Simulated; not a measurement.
# How the magnetic order of FeNi₃ melts

FeNi₃ in the tetragonal space group I4/mmm; a = 3.534 Å and c = 7.079 Å. Classical Heisenberg spins (864 of them), simulated by Monte Carlo with exchange couplings computed with PBEsol.

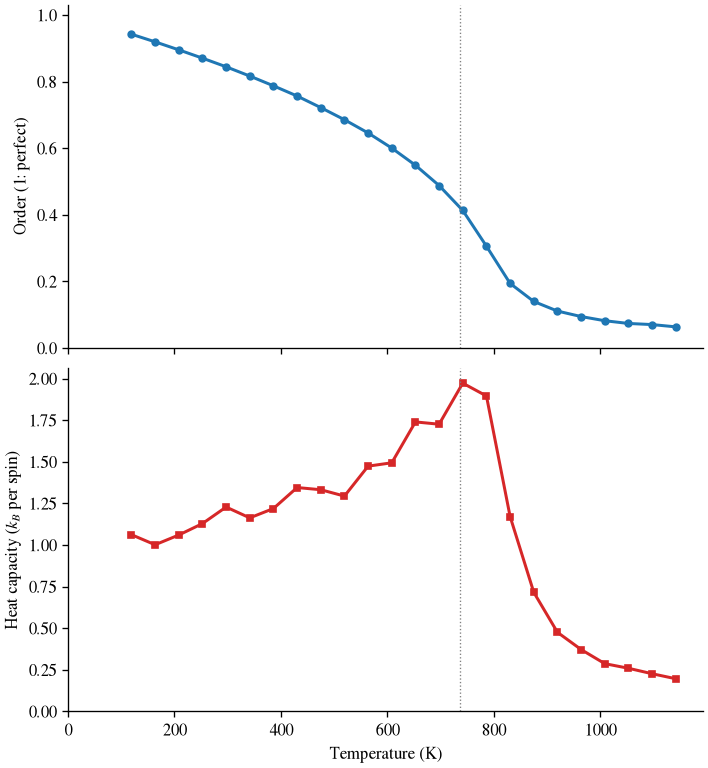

The heat capacity peaks near 737 K, where the ferromagnetic order breaks down; the grid of temperatures makes this uncertain by some 44 K. Mean-field theory with the same couplings puts the transition at 999 K, about 40 % higher, because it leaves out the fluctuations of neighbouring spins. Couplings and temperature belong to the order that was computed; the real material may order differently. Above the peak a little order remains because the simulated piece of crystal is finite, and the scatter of the points is statistical. Towards low temperature the heat capacity tends to one k_B per spin, not to zero: the spins are classical vectors.

Whether FeNi₃ takes this structure at room conditions isn't tested here.

Run time: 75 min on 4 threads of Intel Xeon at 2.70GHz, shared host (SCF, exchange couplings and bands, from a saved state, PBEsol, spin-polarised, FeNi3, 4 atoms, k-mesh 14×14×14, cutoff 420 eV). The earlier runs whose files it reads are not counted.
